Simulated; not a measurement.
## Molecular dynamics, with input and output: C3H4BCl (part 1 of 2)

C3H4BCl, computed with RKS revPBE-d3bj/6-31G*.

The geometry comes from this level: PBE0-D4/def2-TZVP. Figures and captions count atoms from 1; the log counts them from 0 in places.

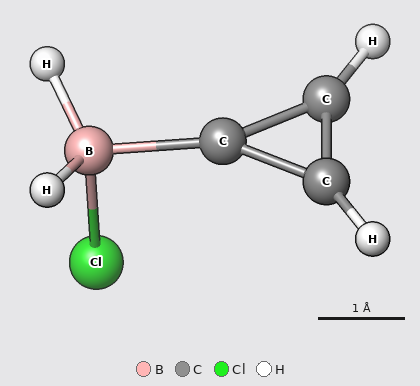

Figure 1. The input geometry (ball-and-stick view, seen at a tilt). Bond lengths as drawn: B–C 1.58 Å, B–Cl 1.91 Å, B–H 1.20 Å, C–C 1.33 to 1.39 Å and C–H 1.08 Å.

Input file:
```yaml
crystal:
  periodic: [false, false, false]
  atoms:
    - {symbol: B, position_ang: [0.674592, 0.470355, -1.181333]}
    - {symbol: C, position_ang: [-0.215877, 0.014758, 0.041172]}
    - {symbol: Cl, position_ang: [2.276955, -0.217232, -0.409830]}
    - {symbol: C, position_ang: [-0.919592, -0.961154, 0.729230]}
    - {symbol: C, position_ang: [-0.704122, 0.211281, 1.323376]}
    - {symbol: H, position_ang: [0.727332, 1.668462, -1.273258]}
    - {symbol: H, position_ang: [0.394865, -0.129840, -2.185445]}
    - {symbol: H, position_ang: [-1.331208, -1.957851, 0.756780]}
    - {symbol: H, position_ang: [-0.814347, 0.854722, 2.182111]}
basis:
  gaussian: {orbitals: "6-31G*"}
hamiltonian: {xc: {name: revPBE}, dispersion: d3bj}
md: {timestep: 1 fs, n_steps: 20, ensemble: nve, temperature: 300, initial_velocities: maxwell_boltzmann, seed: 572}
```

Hardware: 2 threads of Arm Neoverse V1, 23 GiB of memory available, shared host.

Run as:
```bash
dft run in.yaml --threads 2 --pin off --events-out ev --progress --plain --max-ram 4352MiB
```

The program's output:
```
Functional definition: revPBE
  name "revPBE"
  cite "Zhang & Yang, Phys. Rev. Lett. 80, 890 (1998) doi:10.1103/PhysRevLett.80.890"
  cite "Perdew, Burke & Ernzerhof, Phys. Rev. Lett. 77, 3865 (1996) doi:10.1103/PhysRevLett.77.3865"
  parameter kappa = 1.245
  parameter beta = 0.06672455060314922
  exchange = pbe_x(kappa = kappa, mu = beta*pi^2/3)
  correlation = pbe_c(beta = beta)
1033 factors; their error is unknown
mean field evaluation 1: about -16364.9852 eV, gradient 3.7e1 eV
mean field evaluation 2: about -16363.7788 eV, gradient 4.3e1 eV
mean field evaluation 4: about -16368.9101 eV, gradient 2.6e0 eV
mean field evaluation 8: about -16368.9261 eV, gradient 4.5e-2 eV
mean field evaluation 16: about -16368.8533 eV, gradient 8.8e-4 eV
mean field -16368.85333677 eV, -601.5442649192 hartree, gradient 2.2e-5 eV, S^2 0.000000; 0 other end points of the search recorded, 0 dependent functions left out
the calculation of the forces begins
reference -16368.85337040 eV, -601.5442661550 hartree; 22, 22 occupied and 65, 65 virtual orbitals, 1033 factors
md step     0: t =     0.00 fs  T =   300.0 K  F+E_penalty+E_count = -16369.35662710 eV  E_kin = 0.271446 eV  conserved = -16369.08518110 eV  (28 SCF iters)
these checks for a lower state are left out or cut short: starts, cluster_reference, orbital_swaps, neighbouring_geometries, increment
1033 factors; their error is unknown
mean field -16368.82196484 eV, -601.5431120217 hartree, gradient 1.2e-5 eV, S^2 0.000000; 0 other end points of the search recorded, 0 dependent functions left out
[... from here on the field's lines of each further geometry are left out, up to the last ...]
md step     1: t =     1.00 fs  T =   267.5 K  F+E_penalty+E_count = -16369.32443761 eV  E_kin = 0.242016 eV  conserved = -16369.08242152 eV  (31 SCF iters, 3 dispersion substeps)
md step     2: t =     2.00 fs  T =   202.8 K  F+E_penalty+E_count = -16369.26214581 eV  E_kin = 0.183532 eV  conserved = -16369.07861413 eV  (31 SCF iters, 3 dispersion substeps)
md step     3: t =     3.00 fs  T =   163.9 K  F+E_penalty+E_count = -16369.22572977 eV  E_kin = 0.148325 eV  conserved = -16369.07740482 eV  (31 SCF iters, 3 dispersion substeps)
md step     4: t =     4.00 fs  T =   171.7 K  F+E_penalty+E_count = -16369.23436128 eV  E_kin = 0.155321 eV  conserved = -16369.07904075 eV  (31 SCF iters, 3 dispersion substeps)
md step     5: t =     5.00 fs  T =   200.4 K  F+E_penalty+E_count = -16369.26330482 eV  E_kin = 0.181336 eV  conserved = -16369.08196882 eV  (30 SCF iters, 3 dispersion substeps)
md step     6: t =     6.00 fs  T =   205.7 K  F+E_penalty+E_count = -16369.26940316 eV  E_kin = 0.186091 eV  conserved = -16369.08331207 eV  (31 SCF iters, 3 dispersion substeps)
md step     7: t =     7.00 fs  T =   172.0 K  F+E_penalty+E_count = -16369.23639064 eV  E_kin = 0.155605 eV  conserved = -16369.08078602 eV  (32 SCF iters, 3 dispersion substeps)
md step     8: t =     8.00 fs  T =   136.8 K  F+E_penalty+E_count = -16369.20217738 eV  E_kin = 0.123798 eV  conserved = -16369.07837982 eV  (31 SCF iters, 3 dispersion substeps)
md step     9: t =     9.00 fs  T =   132.7 K  F+E_penalty+E_count = -16369.20048996 eV  E_kin = 0.120098 eV  conserved = -16369.08039213 eV  (31 SCF iters, 3 dispersion substeps)
md step    10: t =    10.00 fs  T =   137.3 K  F+E_penalty+E_count = -16369.20605678 eV  E_kin = 0.124238 eV  conserved = -16369.08181867 eV  (32 SCF iters, 3 dispersion substeps)
md step    11: t =    11.00 fs  T =   128.8 K  F+E_penalty+E_count = -16369.19679924 eV  E_kin = 0.116576 eV  conserved = -16369.08022306 eV  (32 SCF iters, 3 dispersion substeps)
md step    12: t =    12.00 fs  T =   124.9 K  F+E_penalty+E_count = -16369.19175138 eV  E_kin = 0.113030 eV  conserved = -16369.07872168 eV  (32 SCF iters, 3 dispersion substeps)
md step    13: t =    13.00 fs  T =   147.6 K  F+E_penalty+E_count = -16369.21237005 eV  E_kin = 0.133515 eV  conserved = -16369.07885513 eV  (31 SCF iters, 3 dispersion substeps)
md step    14: t =    14.00 fs  T =   195.1 K  F+E_penalty+E_count = -16369.25674617 eV  E_kin = 0.176548 eV  conserved = -16369.08019849 eV  (31 SCF iters, 3 dispersion substeps)
md step    15: t =    15.00 fs  T =   244.4 K  F+E_penalty+E_count = -16369.30329798 eV  E_kin = 0.221109 eV  conserved = -16369.08218858 eV  (31 SCF iters, 3 dispersion substeps)
md step    16: t =    16.00 fs  T =   262.9 K  F+E_penalty+E_count = -16369.32144777 eV  E_kin = 0.237855 eV  conserved = -16369.08359248 eV  (31 SCF iters, 3 dispersion substeps)
md step    17: t =    17.00 fs  T =   234.7 K  F+E_penalty+E_count = -16369.29412225 eV  E_kin = 0.212392 eV  conserved = -16369.08172987 eV  (31 SCF iters, 3 dispersion substeps)
md step    18: t =    18.00 fs  T =   194.9 K  F+E_penalty+E_count = -16369.25381839 eV  E_kin = 0.176312 eV  conserved = -16369.07750605 eV  (49 SCF iters, 3 dispersion substeps)
md step    19: t =    19.00 fs  T =   200.5 K  F+E_penalty+E_count = -16369.25981233 eV  E_kin = 0.181436 eV  conserved = -16369.07837594 eV  (31 SCF iters, 3 dispersion substeps)
the calculation of the forces begins
reference -16368.80428137 eV, -601.5424621664 hartree; 22, 22 occupied and 65, 65 virtual orbitals, 1033 factors
1033 factors; their error is unknown
mean field evaluation 192: about -16368.8042 eV, gradient 1.3e-5 eV
mean field -16368.80424757 eV, -601.5424609241 hartree, gradient 1.3e-5 eV, S^2 0.000000; 1 other end points of the search recorded, 0 dependent functions left out
the calculation of the forces begins
reference -16368.80428137 eV, -601.5424621664 hartree; 22, 22 occupied and 65, 65 virtual orbitals, 1033 factors
md step    20: t =    20.00 fs  T =   238.9 K  F+E_penalty+E_count = -16369.29945606 eV  E_kin = 0.216155 eV  conserved = -16369.08330074 eV  (49 SCF iters, 3 dispersion substeps)
```

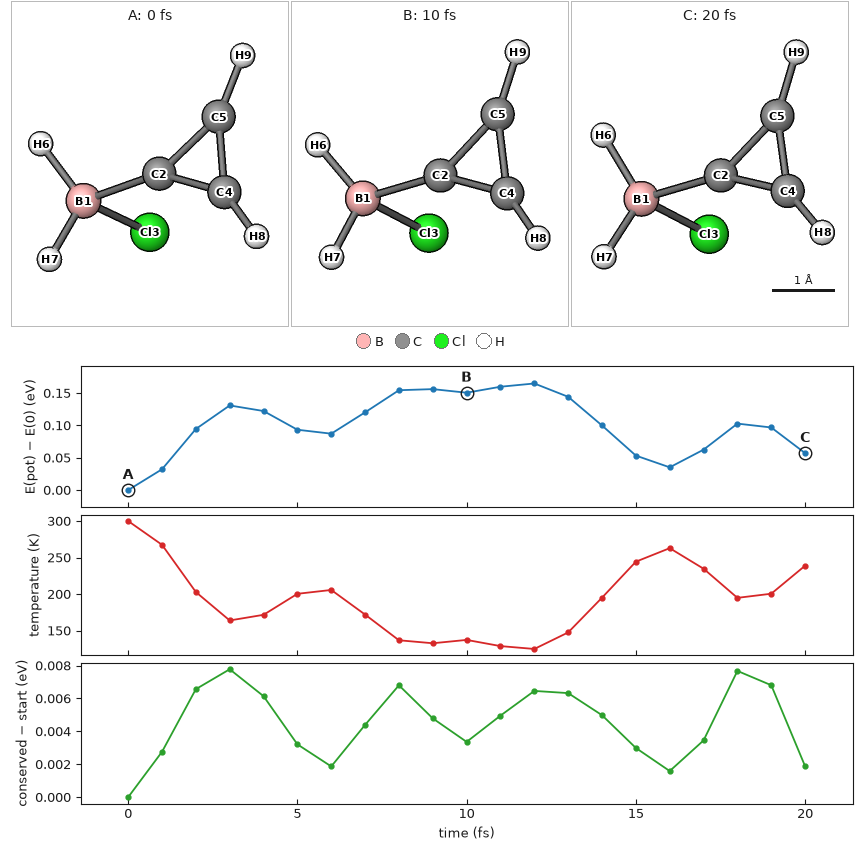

Figure 2. Frames of the molecular dynamics (ball-and-stick, seen at a tilt) above the curves, on which the letters mark them. The trajectory kept here has 21 frames over 20 fs. The temperature starts at 300 K, ranges from 125 to 300 K and averages 192 K over the second half. The potential energy ends 0.057 eV above its first value. The conserved quantity stays within 0.0078 eV. After an unweighted best fit of the last frame on the first, the root-mean-square displacement is 0.09 Å.

```
Total energy: -16369.29948986 eV, -601.5606607426 hartree
Atom 0 at     0.695079     0.526316    -1.186818 Å, force    -0.713749    -0.153532     0.154973 eV/Å
Atom 1 at    -0.202397    -0.019681     0.051361 Å, force     0.164289     0.273587    -0.724474 eV/Å
Atom 2 at     2.302881    -0.228280    -0.428723 Å, force     0.093563     0.070729    -0.046780 eV/Å
Atom 3 at    -0.941449    -0.975438     0.784168 Å, force     0.439778    -0.596504    -0.799882 eV/Å
Atom 4 at    -0.768905     0.221038     1.310210 Å, force    -0.073521     1.715572     1.037386 eV/Å
Atom 5 at     0.680062     1.764542    -1.161544 Å, force     0.180376    -0.526801    -0.115768 eV/Å
Atom 6 at     0.366387    -0.045672    -2.237727 Å, force     0.263581     0.310735     0.414868 eV/Å
Atom 7 at    -1.337825    -1.953482     0.871024 Å, force    -0.464710    -1.117767     0.009310 eV/Å
Atom 8 at    -0.991710     0.922813     2.112541 Å, force     0.110395     0.023981     0.070366 eV/Å
Dipole moment:    -1.095210    -0.275577     0.920886 e Å
```

Trajectory as extended XYZ (Å, eV, eV/Å), 21 frames, from step=0 to step=20:
```
9
Properties=species:S:1:pos:R:3:forces:R:3 step=0 time_fs=0.0 energy=-16369.35663 temperature=300.0
B     0.6746    0.4704   -1.1813   -0.1611   0.1053  -0.1485
C    -0.2159    0.0148    0.0412    0.6902   0.4988  -1.2350
Cl    2.2770   -0.2172   -0.4098    0.3887  -0.1578   0.1695
C    -0.9196   -0.9612    0.7292   -0.5099  -1.1637   0.0801
C    -0.7041    0.2113    1.3234   -0.1634   0.7220   1.0361
H     0.7273    1.6685   -1.2733    0.0116   0.2509  -0.0232
H     0.3949   -0.1298   -2.1854   -0.0575  -0.1228  -0.2127
H    -1.3312   -1.9579    0.7568   -0.1560  -0.3746   0.0106
H    -0.8143    0.8547    2.1821   -0.0426   0.2420   0.3231
9
Properties=species:S:1:pos:R:3:forces:R:3 step=1 time_fs=1.0 energy=-16369.32444 temperature=267.5
B     0.6755    0.4758   -1.1756   -0.2144  -0.1845  -0.6569
C    -0.2152    0.0088    0.0470    0.8993   0.7739  -1.7108
Cl    2.2770   -0.2173   -0.4116    0.4322  -0.1743   0.2151
C    -0.9182   -0.9603    0.7307   -1.1289  -2.4570   0.1931
C    -0.7097    0.2142    1.3203   -0.0883   0.5554   0.9890
H     0.7465    1.6760   -1.2854   -0.0677   0.1376   0.0421
H     0.4055   -0.1439   -2.2048    0.0050   0.1872   0.2946
H    -1.3466   -1.9873    0.7544    0.3008   0.6922   0.0044
H    -0.7965    0.8602    2.1670   -0.1380   0.4694   0.6294
9
Properties=species:S:1:pos:R:3:forces:R:3 step=2 time_fs=2.0 energy=-16369.26215 temperature=202.8
B     0.6761    0.4811   -1.1704   -0.2125  -0.3639  -1.0588
C    -0.2138    0.0035    0.0514    1.0002   0.9608  -2.0013
Cl    2.2771   -0.2174   -0.4133    0.4689  -0.1884   0.2568
C    -0.9177   -0.9614    0.7323   -1.4898  -3.1117   0.2925
C    -0.7154    0.2176    1.3180   -0.0352   0.4117   0.9951
H     0.7651    1.6848   -1.2972   -0.1475  -0.0071   0.1084
H     0.4162   -0.1562   -2.2214    0.0309   0.4258   0.6728
H    -1.3591   -2.0101    0.7521    0.5862   1.3376   0.0132
H    -0.7799    0.8702    2.1579   -0.2012   0.5353   0.7212
9
Properties=species:S:1:pos:R:3:forces:R:3 step=3 time_fs=3.0 energy=-16369.22573 temperature=163.9
B     0.6766    0.4860   -1.1662   -0.1642  -0.4452  -1.3264
C    -0.2115   -0.0010    0.0543    0.9640   1.0360  -2.0632
Cl    2.2773   -0.2176   -0.4150    0.4999  -0.2004   0.2952
C    -0.9184   -0.9650    0.7341   -1.5498  -3.0542   0.3663
C    -0.7211    0.2213    1.3166    0.0129   0.3186   1.0752
H     0.7822    1.6936   -1.3079   -0.2229  -0.1489   0.1724
H     0.4272   -0.1644   -2.2316    0.0226   0.5729   0.8914
H    -1.3660   -2.0201    0.7500    0.6798   1.5257   0.0328
H    -0.7652    0.8852    2.1557   -0.2422   0.3957   0.5564
9
Properties=species:S:1:pos:R:3:forces:R:3 step=4 time_fs=4.0 energy=-16369.23436 temperature=171.7
B     0.6770    0.4906   -1.1631   -0.0861  -0.4570  -1.4589
C    -0.2085   -0.0048    0.0555    0.7877   1.0000  -1.8920
Cl    2.2777   -0.2178   -0.4166    0.5260  -0.2108   0.3308
C    -0.9203   -0.9710    0.7362   -1.3119  -2.3154   0.4072
C    -0.7268    0.2252    1.3160    0.0779   0.2282   1.1481
H     0.7972    1.7009   -1.3170   -0.2880  -0.2574   0.2293
H     0.4384   -0.1671   -2.2332   -0.0116   0.6283   0.9532
H    -1.3663   -2.0156    0.7481    0.5841   1.2729   0.0588
H    -0.7529    0.9041    2.1588   -0.2781   0.1112   0.2235
9
Properties=species:S:1:pos:R:3:forces:R:3 step=5 time_fs=5.0 energy=-16369.26331 temperature=200.4
B     0.6772    0.4948   -1.1614    0.0074  -0.4209  -1.4531
C    -0.2049   -0.0077    0.0551    0.4959   0.8754  -1.5247
Cl    2.2782   -0.2181   -0.4181    0.5478  -0.2196   0.3636
C    -0.9233   -0.9790    0.7387   -0.7969  -0.9614   0.4149
C    -0.7325    0.2293    1.3163    0.1700   0.0651   1.1029
H     0.8095    1.7058   -1.3239   -0.3376  -0.3113   0.2745
H     0.4495   -0.1638   -2.2256   -0.0658   0.5934   0.8637
H    -1.3611   -1.9988    0.7468    0.2964   0.5815   0.0877
H    -0.7432    0.9241    2.1640   -0.3171  -0.2024  -0.1295
```

Cost: the run behind this (9 atoms in its input) took 32 s on 2 threads of Arm Neoverse V1. The machine was shared with other jobs. The program was a development build.
